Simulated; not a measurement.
# C18H22: one molecule under many settings

How do the results and run time of C18H22 respond when the settings are drawn wide?

Computed with an electronic-structure code, Gaussian basis. Level: the settings change from run to run.

### 1 The molecule

An earlier r2SCAN-D4/def2-SVP relaxation fixed the geometry.

SMILES `CCc1ccc(CCc2ccc(CC)cc2)cc1`, 40 atoms, charge 0, spin multiplicity 1.

Atoms are counted from 1 here; the program's logs count them from 0.

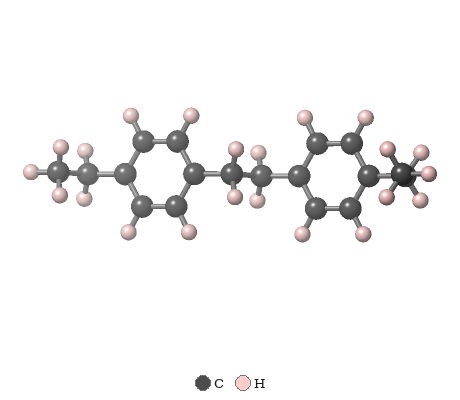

The structure; carbon dark grey, hydrogen pink.

### 2 wB97M-V/def2-mTZVP

This run has unrestricted orbitals, density fitting with def2-universal-jkfit, the search for lower states set to full.

File in.yaml:

```yaml
crystal:
  periodic: [false, false, false]
  atoms:
    - {symbol: C, position_ang: [6.582733, 0.647378, 0.938814]}
    - {symbol: C, position_ang: [6.188430, 0.252089, -0.487957]}
    - {symbol: C, position_ang: [4.695364, 0.116091, -0.656036]}
    - {symbol: C, position_ang: [3.904215, 1.218663, -1.014627]}
    - {symbol: C, position_ang: [2.516682, 1.104907, -1.123916]}
    - {symbol: C, position_ang: [1.869400, -0.116233, -0.879285]}
    - {symbol: C, position_ang: [0.368855, -0.226669, -0.948754]}
    - {symbol: C, position_ang: [-0.311407, 0.088235, 0.401618]}
    - {symbol: C, position_ang: [-1.811337, -0.024706, 0.323957]}
    - {symbol: C, position_ang: [-2.456852, -1.248816, 0.557730]}
    - {symbol: C, position_ang: [-3.841792, -1.369135, 0.424730]}
    - {symbol: C, position_ang: [-4.631343, -0.270900, 0.049882]}
    - {symbol: C, position_ang: [-6.133044, -0.385847, -0.034361]}
    - {symbol: C, position_ang: [-6.817773, -0.077005, 1.301246]}
    - {symbol: C, position_ang: [-3.985437, 0.953144, -0.183519]}
    - {symbol: C, position_ang: [-2.600497, 1.073773, -0.050658]}
    - {symbol: C, position_ang: [2.659520, -1.217428, -0.514659]}
    - {symbol: C, position_ang: [4.047087, -1.103319, -0.405517]}
    - {symbol: H, position_ang: [6.129454, 1.611756, 1.219369]}
    - {symbol: H, position_ang: [7.675860, 0.740660, 1.040457]}
    - {symbol: H, position_ang: [6.234412, -0.103980, 1.665684]}
    - {symbol: H, position_ang: [6.570288, 1.006621, -1.197287]}
    - {symbol: H, position_ang: [6.676041, -0.701980, -0.753095]}
    - {symbol: H, position_ang: [4.387357, 2.179626, -1.224723]}
    - {symbol: H, position_ang: [1.922443, 1.977113, -1.419190]}
    - {symbol: H, position_ang: [0.076728, -1.243706, -1.262497]}
    - {symbol: H, position_ang: [-0.028026, 0.463317, -1.713316]}
    - {symbol: H, position_ang: [0.083563, -0.601855, 1.167128]}
    - {symbol: H, position_ang: [-0.021636, 1.105783, 0.716000]}
    - {symbol: H, position_ang: [-1.862102, -2.121959, 0.849225]}
    - {symbol: H, position_ang: [-4.322532, -2.335557, 0.614290]}
    - {symbol: H, position_ang: [-6.511462, 0.303075, -0.809278]}
    - {symbol: H, position_ang: [-6.405890, -1.404480, -0.360306]}
    - {symbol: H, position_ang: [-6.581015, 0.945475, 1.636859]}
    - {symbol: H, position_ang: [-6.475278, -0.768877, 2.087480]}
    - {symbol: H, position_ang: [-7.913011, -0.165834, 1.220260]}
    - {symbol: H, position_ang: [-4.579855, 1.826289, -0.475577]}
    - {symbol: H, position_ang: [-2.119368, 2.039929, -0.240670]}
    - {symbol: H, position_ang: [2.178286, -2.183971, -0.326972]}
    - {symbol: H, position_ang: [4.642927, -1.981646, -0.132557]}
basis:
  gaussian: {orbitals: def2-mTZVP, fitting: {mean_field: def2-universal-jkfit}}
magnetization: {spin_polarized: true, initial_magnetization: 0}
hamiltonian: {xc: {name: wB97M-V}}
scf: {lower_state_search: full}
output: {forces: true}
```

The run is started by

```sh
> dft run in.yaml --threads 2 --pin off --events-out ev --progress --plain --max-ram 22528MiB --backend cuda --devices 0, --max-vram 18GiB
```

Output:

```text
Functional definition: wB97M-V
  name "wB97M-V"
  cite "Mardirossian & Head-Gordon, J. Chem. Phys. 144, 214110 (2016) doi:10.1063/1.4952647"
  cite "Becke, J. Chem. Phys. 107, 8554 (1997) doi:10.1063/1.475007"
  cite "Vydrov & Van Voorhis, J. Chem. Phys. 133, 244103 (2010) doi:10.1063/1.3521275"
  # Of w^i u^j: cxij and so on, Table III.
  parameter omega = 0.3/bohr
  parameter cx = 0.15
  parameter cx01 = 1.007
  parameter cx10 = 0.259
  parameter css00 = 0.443
  parameter css04 = -1.437
  parameter css10 = -4.535
  parameter css20 = -3.390
  parameter css43 = 4.278
  parameter cos00 = 1.000
  parameter cos10 = 1.358
  parameter cos20 = 2.924
  parameter cos21 = -8.812
  parameter cos60 = -1.390
  parameter cos61 = 9.142
  parameter b = 6.0
  parameter c = 0.01
  gx(w, u) = 1 - cx + cx01*u + cx10*w
  gss(w, u) = css00 + css04*u^4 + css10*w + css20*w^2 + css43*w^4*u^3
  gos(w, u) = cos00 + cos10*w + (cos20 + cos21*u)*w^2 + (cos60 + cos61*u)*w^6
  exchange = spin_sum(e_x_unif_sr(omega)*gx(b97_w, b97_u_x)) + cx*exact_x_sr(omega) + exact_x_lr(omega)
  correlation = spin_sum(e_c_pw_mod_same_spin*gss(b97_w, b97_u_same))
      + integral(e_c_pw_mod_opposite_spin*gos(b97_w_opposite, b97_u_opposite)) + vv10(b, c)
1746 factors; integrals over basis functions are off by at most 3.5e-1 eV
1746 factors; integrals over basis functions are off by at most 3.5e-7 eV
mean field evaluation 1: about -19007.1784 eV, gradient 5.6e1 eV
mean field evaluation 2: about -19007.1938 eV, gradient 5.6e1 eV
mean field evaluation 4: about -19022.0603 eV, gradient 3.2e0 eV
mean field evaluation 8: about -19022.1199 eV, gradient 4.5e-1 eV
mean field evaluation 16: about -19022.1209 eV, gradient 1.8e-4 eV
mean field -19022.12090873 eV, -699.0500497390 hartree, gradient 5.4e-5 eV, S^2 0.000000; 0 other end points of the search recorded, 0 dependent functions left out
the calculation of the forces begins
reference -19022.12100845 eV, -699.0500534037 hartree; 65, 65 occupied and 343, 343 virtual orbitals, 1746 factors
Total energy: -19022.12100845 eV, -699.0500534037 hartree
Atom 0 at     6.582733     0.647378     0.938814 Å, force     0.029365     0.067209     0.251993 eV/Å
Atom 1 at     6.188430     0.252089    -0.487957 Å, force     0.248228    -0.050397    -0.251251 eV/Å
Atom 2 at     4.695364     0.116091    -0.656036 Å, force    -0.515894    -0.019099     0.043123 eV/Å
Atom 3 at     3.904215     1.218663    -1.014627 Å, force     0.000748    -0.169267     0.009019 eV/Å
Atom 4 at     2.516682     1.104907    -1.123916 Å, force     0.029662    -0.175647     0.013876 eV/Å
Atom 5 at     1.869400    -0.116233    -0.879285 Å, force     0.497811     0.066642     0.133290 eV/Å
Atom 6 at     0.368855    -0.226669    -0.948754 Å, force    -0.296069    -0.071967    -0.204804 eV/Å
Atom 7 at    -0.311407     0.088235     0.401618 Å, force     0.299763     0.069902     0.196044 eV/Å
Atom 8 at    -1.811337    -0.024706     0.323957 Å, force    -0.497311    -0.061883    -0.117938 eV/Å
Atom 9 at    -2.456852    -1.248816     0.557730 Å, force    -0.032627     0.166754    -0.036639 eV/Å
Atom 10 at    -3.841792    -1.369135     0.424730 Å, force     0.008311     0.159088    -0.053583 eV/Å
Atom 11 at    -4.631343    -0.270900     0.049882 Å, force     0.497905     0.060806     0.115425 eV/Å
Atom 12 at    -6.133044    -0.385847    -0.034361 Å, force    -0.199608    -0.085168    -0.277360 eV/Å
Atom 13 at    -6.817773    -0.077005     1.301246 Å, force    -0.078424     0.058237     0.239927 eV/Å
Atom 14 at    -3.985437     0.953144    -0.183519 Å, force     0.029000    -0.161593     0.031017 eV/Å
Atom 15 at    -2.600497     1.073773    -0.050658 Å, force    -0.010515    -0.166713     0.052178 eV/Å
Atom 16 at     2.659520    -1.217428    -0.514659 Å, force     0.009511     0.161976    -0.072471 eV/Å
Atom 17 at     4.047087    -1.103319    -0.405517 Å, force    -0.023412     0.149918    -0.072379 eV/Å
Atom 18 at     6.129454     1.611756     1.219369 Å, force     0.144282    -0.297849    -0.093189 eV/Å
Atom 19 at     7.675860     0.740660     1.040457 Å, force    -0.344530    -0.029758    -0.034152 eV/Å
Atom 20 at     6.234412    -0.103980     1.665684 Å, force     0.112302     0.229363    -0.230291 eV/Å
Atom 21 at     6.570288     1.006621    -1.197287 Å, force    -0.115319    -0.245568     0.225532 eV/Å
Atom 22 at     6.676041    -0.701980    -0.753095 Å, force    -0.150176     0.308821     0.081497 eV/Å
Atom 23 at     4.387357     2.179626    -1.224723 Å, force    -0.164559    -0.317345     0.078427 eV/Å
Atom 24 at     1.922443     1.977113    -1.419190 Å, force     0.197702    -0.286667     0.104325 eV/Å
Atom 25 at     0.076728    -1.243706    -1.262497 Å, force     0.091810     0.313984     0.083880 eV/Å
Atom 26 at    -0.028026     0.463317    -1.713316 Å, force     0.124252    -0.219208     0.224743 eV/Å
Atom 27 at     0.083563    -0.601855     1.167128 Å, force    -0.124132     0.219278    -0.227080 eV/Å
Atom 28 at    -0.021636     1.105783     0.716000 Å, force    -0.091265    -0.315143    -0.085808 eV/Å
Atom 29 at    -1.862102    -2.121959     0.849225 Å, force    -0.197208     0.290034    -0.093846 eV/Å
Atom 30 at    -4.322532    -2.335557     0.614290 Å, force     0.162292     0.321302    -0.062970 eV/Å
Atom 31 at    -6.511462     0.303075    -0.809278 Å, force     0.117723    -0.225187     0.244775 eV/Å
Atom 32 at    -6.405890    -1.404480    -0.360306 Å, force     0.083346     0.328083     0.099184 eV/Å
Atom 33 at    -6.581015     0.945475     1.636859 Å, force    -0.078436    -0.316032    -0.109903 eV/Å
Atom 34 at    -6.475278    -0.768877     2.087480 Å, force    -0.110846     0.210240    -0.248213 eV/Å
Atom 35 at    -7.913011    -0.165834     1.220260 Å, force     0.346759     0.027107     0.021917 eV/Å
Atom 36 at    -4.579855     1.826289    -0.475577 Å, force     0.199502    -0.290363     0.096662 eV/Å
Atom 37 at    -2.119368     2.039929    -0.240670 Å, force    -0.160287    -0.318978     0.064816 eV/Å
Atom 38 at     2.178286    -2.183971    -0.326972 Å, force     0.160369     0.320786    -0.056418 eV/Å
Atom 39 at     4.642927    -1.981646    -0.132557 Å, force    -0.200025     0.294306    -0.083355 eV/Å
Dipole moment:    -0.002041     0.004437     0.017598 e Å
```

It took 22 s on 1 × H100 (card shared with other runs) with 2 threads of AMD EPYC 7R13, shared host; peak host memory 1.5 GiB.

Largest force 0.520 eV/Å, dipole 0.09 D, ⟨S²⟩ 0.000.

### 3 CAM-B3LYP/def2-SVPD

Set apart from the defaults: density fitting with def2-universal-jkfit, D3(BJ) dispersion.

in.yaml: that of step 2 with these lines changed.

```diff
@@ -44,6 +44,5 @@
 basis:
-  gaussian: {orbitals: def2-mTZVP, fitting: {mean_field: def2-universal-jkfit}}
-magnetization: {spin_polarized: true, initial_magnetization: 0}
-hamiltonian: {xc: {name: wB97M-V}}
-scf: {lower_state_search: full}
+  gaussian: {orbitals: def2-SVPD, fitting: {mean_field: def2-universal-jkfit}}
+hamiltonian: {xc: {name: CAM-B3LYP}, dispersion: d3bj}
+scf: {omitted_lower_state_checks: [starts]}
 output: {forces: true}
```

The command is unchanged.

Output:

```text
Functional definition: CAM-B3LYP
  name "CAM-B3LYP"
  cite "Yanai, Tew & Handy, Chem. Phys. Lett. 393, 51 (2004) doi:10.1016/j.cplett.2004.06.011"
  cite "Iikura, Tsuneda, Yanai & Hirao, J. Chem. Phys. 115, 3540 (2001) doi:10.1063/1.1383587"
  cite "Becke, Phys. Rev. A 38, 3098 (1988) doi:10.1103/PhysRevA.38.3098"
  cite "Lee, Yang & Parr, Phys. Rev. B 37, 785 (1988) doi:10.1103/PhysRevB.37.785"
  cite "Vosko, Wilk & Nusair, Can. J. Phys. 58, 1200 (1980) doi:10.1139/p80-159"
  parameter alpha = 0.19
  parameter beta = 0.46
  parameter omega = 0.33/bohr
  parameter ac = 0.81
  # Exact exchange under (alpha + beta erf(omega r))/r, Becke's under what is left of 1/r.
  exchange = (1 - alpha - beta)*b88_x + beta*b88_x_sr(omega) + alpha*exact_x + beta*exact_x_lr(omega)
  correlation = (1 - ac)*vwn5_c + ac*lyp_c
these checks for a lower state are left out or cut short: starts
1746 factors; integrals over basis functions are off by at most 2.4e-1 eV
1746 factors; integrals over basis functions are off by at most 5.9e-6 eV
mean field evaluation 1: about -18987.1855 eV, gradient 7.5e1 eV
mean field evaluation 2: about -18992.3214 eV, gradient 6.1e1 eV
mean field evaluation 4: about -19001.6733 eV, gradient 2.6e0 eV
mean field evaluation 8: about -19001.6803 eV, gradient 5.1e-2 eV
mean field evaluation 16: about -19001.6803 eV, gradient 4.9e-5 eV
mean field -19001.68033215 eV, -698.2988724050 hartree, gradient 4.9e-5 eV, S^2 0.000000; 0 other end points of the search recorded, 0 dependent functions left out
the calculation of the forces begins
reference -19001.68060766 eV, -698.2988825298 hartree; 65, 65 occupied and 471, 471 virtual orbitals, 1746 factors
Total energy: -19002.66566434 eV, -698.3350826952 hartree
Atom 0 at     6.582733     0.647378     0.938814 Å, force     0.021463     0.023237     0.084830 eV/Å
Atom 1 at     6.188430     0.252089    -0.487957 Å, force     0.072505    -0.010955    -0.058266 eV/Å
Atom 2 at     4.695364     0.116091    -0.656036 Å, force    -0.316327    -0.004973     0.049235 eV/Å
Atom 3 at     3.904215     1.218663    -1.014627 Å, force    -0.031166    -0.182004    -0.007600 eV/Å
Atom 4 at     2.516682     1.104907    -1.123916 Å, force     0.060622    -0.184915     0.012766 eV/Å
Atom 5 at     1.869400    -0.116233    -0.879285 Å, force     0.285123     0.048932     0.115311 eV/Å
Atom 6 at     0.368855    -0.226669    -0.948754 Å, force    -0.118435    -0.015466    -0.031436 eV/Å
Atom 7 at    -0.311407     0.088235     0.401618 Å, force     0.122902     0.013499     0.023204 eV/Å
Atom 8 at    -1.811337    -0.024706     0.323957 Å, force    -0.285198    -0.046693    -0.110269 eV/Å
Atom 9 at    -2.456852    -1.248816     0.557730 Å, force    -0.065998     0.180650    -0.019790 eV/Å
Atom 10 at    -3.841792    -1.369135     0.424730 Å, force     0.043769     0.164113    -0.068381 eV/Å
Atom 11 at    -4.631343    -0.270900     0.049882 Å, force     0.301641     0.040973     0.086355 eV/Å
Atom 12 at    -6.133044    -0.385847    -0.034361 Å, force    -0.067892    -0.019118    -0.056896 eV/Å
Atom 13 at    -6.817773    -0.077005     1.301246 Å, force    -0.035011     0.017773     0.075841 eV/Å
Atom 14 at    -3.985437     0.953144    -0.183519 Å, force     0.065205    -0.169150     0.019377 eV/Å
Atom 15 at    -2.600497     1.073773    -0.050658 Å, force    -0.042669    -0.174306     0.074596 eV/Å
Atom 16 at     2.659520    -1.217428    -0.514659 Å, force     0.039450     0.172824    -0.078756 eV/Å
Atom 17 at     4.047087    -1.103319    -0.405517 Å, force    -0.056111     0.149084    -0.092336 eV/Å
Atom 18 at     6.129454     1.611756     1.219369 Å, force     0.041259    -0.102794    -0.047744 eV/Å
Atom 19 at     7.675860     0.740660     1.040457 Å, force    -0.109936    -0.013810    -0.027978 eV/Å
Atom 20 at     6.234412    -0.103980     1.665684 Å, force     0.030891     0.070654    -0.092869 eV/Å
Atom 21 at     6.570288     1.006621    -1.197287 Å, force    -0.048055    -0.101114     0.093903 eV/Å
Atom 22 at     6.676041    -0.701980    -0.753095 Å, force    -0.062668     0.127355     0.034507 eV/Å
Atom 23 at     4.387357     2.179626    -1.224723 Å, force    -0.073790    -0.136546     0.039246 eV/Å
Atom 24 at     1.922443     1.977113    -1.419190 Å, force     0.091016    -0.125124     0.051360 eV/Å
Atom 25 at     0.076728    -1.243706    -1.262497 Å, force     0.047477     0.143310     0.039249 eV/Å
Atom 26 at    -0.028026     0.463317    -1.713316 Å, force     0.062023    -0.098788     0.103128 eV/Å
Atom 27 at     0.083563    -0.601855     1.167128 Å, force    -0.061482     0.099639    -0.105027 eV/Å
Atom 28 at    -0.021636     1.105783     0.716000 Å, force    -0.046522    -0.144824    -0.040481 eV/Å
Atom 29 at    -1.862102    -2.121959     0.849225 Å, force    -0.091149     0.129186    -0.036885 eV/Å
Atom 30 at    -4.322532    -2.335557     0.614290 Å, force     0.072450     0.138547    -0.030934 eV/Å
Atom 31 at    -6.511462     0.303075    -0.809278 Å, force     0.050080    -0.092244     0.101116 eV/Å
Atom 32 at    -6.405890    -1.404480    -0.360306 Å, force     0.035870     0.135098     0.041271 eV/Å
Atom 33 at    -6.581015     0.945475     1.636859 Å, force    -0.017591    -0.106489    -0.051473 eV/Å
Atom 34 at    -6.475278    -0.768877     2.087480 Å, force    -0.028107     0.064778    -0.096459 eV/Å
Atom 35 at    -7.913011    -0.165834     1.220260 Å, force     0.114826     0.004264    -0.010588 eV/Å
Atom 36 at    -4.579855     1.826289    -0.475577 Å, force     0.088294    -0.126973     0.038091 eV/Å
Atom 37 at    -2.119368     2.039929    -0.240670 Å, force    -0.075152    -0.139760     0.032793 eV/Å
Atom 38 at     2.178286    -2.183971    -0.326972 Å, force     0.074501     0.142961    -0.020350 eV/Å
Atom 39 at     4.642927    -1.981646    -0.132557 Å, force    -0.088111     0.129172    -0.031658 eV/Å
Dipole moment:    -0.002192     0.004638     0.018403 e Å
Checks for a lower state left out: starts
```

Wall time 8.5 s (1 × H100 (card shared with other runs) with 2 threads of AMD EPYC 7R13, shared host).

Largest force 0.320 eV/Å, dipole 0.09 D.

[end of part 1 of 2]
